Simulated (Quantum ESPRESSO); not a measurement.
# Which phonons couple to the electrons of Ta

Ta (space group Im3̄m, No. 229), a = 3.282 Å. Computed with PBEsol in Quantum ESPRESSO: phonons by linear response on 4 × 4 × 4 wavevectors, at the computed lattice constants.

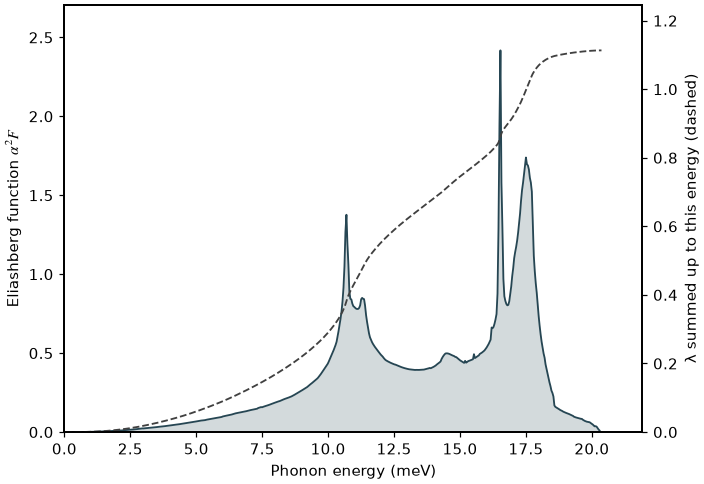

α²F counts the phonons at each energy, weighted by how strongly they scatter electrons at the Fermi level; λ is twice the integral of α²F(ω)/ω. The dashed line ends at λ = 1.12. Phonons under 12.1 meV supply half of it. The logarithmic mean of the phonon energies, weighted by the coupling, is 11.4 meV.

Spin–orbit coupling is left out; with Ta in the crystal it can change these values noticeably.

Measured cost of this study's runs, whether or not they are used above (PBEsol, Ta, 1 atom, k-mesh 16×16×16, cutoff 58 Ry, q-mesh 4×4×4), on shared hosts:

| program | run | hardware | wall time |
| --- | --- | --- | --- |
| Quantum ESPRESSO's ph.x | phonons by linear response | 4 MPI ranks of Arm Neoverse V2 | 33 min |
| Quantum ESPRESSO's matdyn.x | phonon density of states, Eliashberg function | 1 thread of Arm Neoverse V2 | 21 s |

Each time is that of one step. Some steps read the files of earlier runs, which need not all be listed here.

[This study's Quantum ESPRESSO runs used version 7.5.]
